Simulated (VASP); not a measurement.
# RbCl: electron bands, by element

RbCl, cubic, space group Fm3̄m (No. 225), with a = 6.579 Å. Calculated in VASP with the LDA functional and spin–orbit coupling (a plane-wave cutoff of 350 eV and 6 × 6 × 6 k-points). The size of the dots shows how much of each state lies on each element, as shares of the weight projected on atoms.

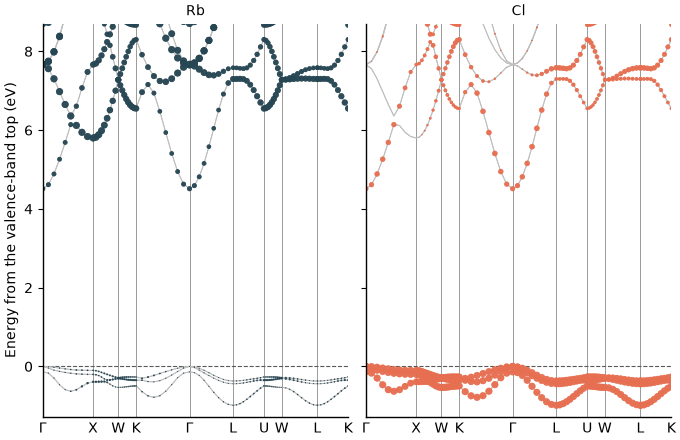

At the valence-band top, at Γ, 98 % of the weight lies on Cl and 2 % on Rb. At the conduction-band bottom, at Γ, 50 % of the weight lies on Rb and 50 % on Cl. Both band edges lie at Γ on this path. The gap is 4.51 eV and direct on this path, to within 0.01 eV. Gaps from LDA tend to fall short of measured ones, often by a third or more.

Cost of the run (VASP, SCF and bands, LDA, spin-orbit, RbCl, 2 atoms, k-mesh 6×6×6, cutoff 350 eV): 27 s of wall time on 4 MPI ranks of Intel Xeon 6975P-C (Granite Rapids), shared host.
